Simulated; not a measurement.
# TiO₂: electron bands by PBEsol and r²SCAN

Rutile (TiO₂), tetragonal, space group P4₂/mnm (No. 136); a = 4.592 Å and c = 2.939 Å. The same cell and path were run with PBEsol and r²SCAN. Each set has its zero at its own valence-band top.

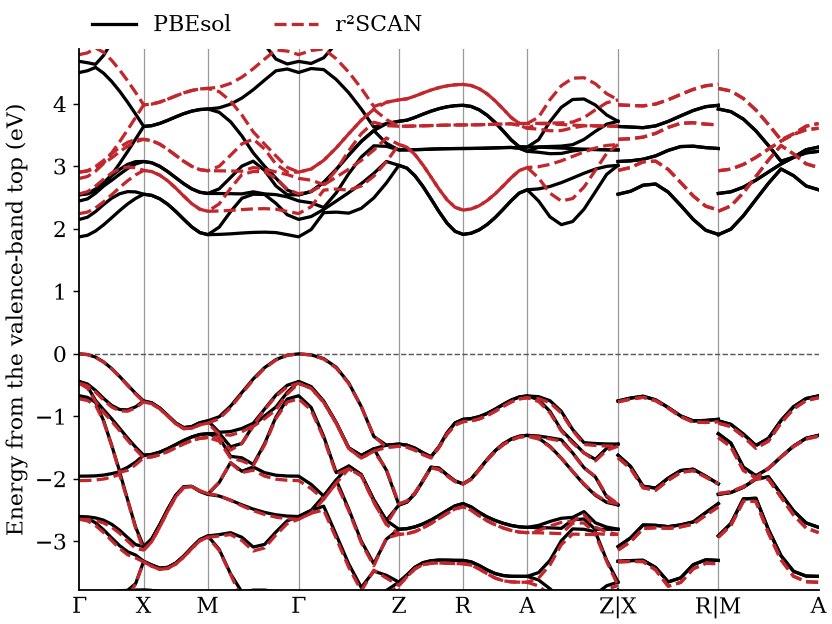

| functional | gap on the path (eV) | smallest vertical gap (eV) | valence top | conduction bottom |
| --- | --- | --- | --- | --- |
| PBEsol | 1.87 | 1.87 | Γ | Γ |
| r²SCAN | 2.24 | 2.24 | Γ | Γ |

r²SCAN gives the widest gap on this path, 2.24 eV, and PBEsol the narrowest, 1.87 eV: 0.37 eV apart. Both band edges stay at the same points.

Unless a measurement is named, the values are calculated.

Measured cost of the runs behind these results (SCF, dense-mesh levels and bands, from a saved state, TiO2, 6 atoms, k-mesh 6×6×8, cutoff 600 eV), all on 4 threads of Arm Neoverse V1, shared host:

| level | dense mesh | wall time |
| --- | --- | --- |
| PBEsol | 10×10×16 | 8.1 s |
| r2SCAN | 10×10×14 | 11 s |

Each time is that of one step. Some steps read the files of earlier runs, which need not all be listed here.
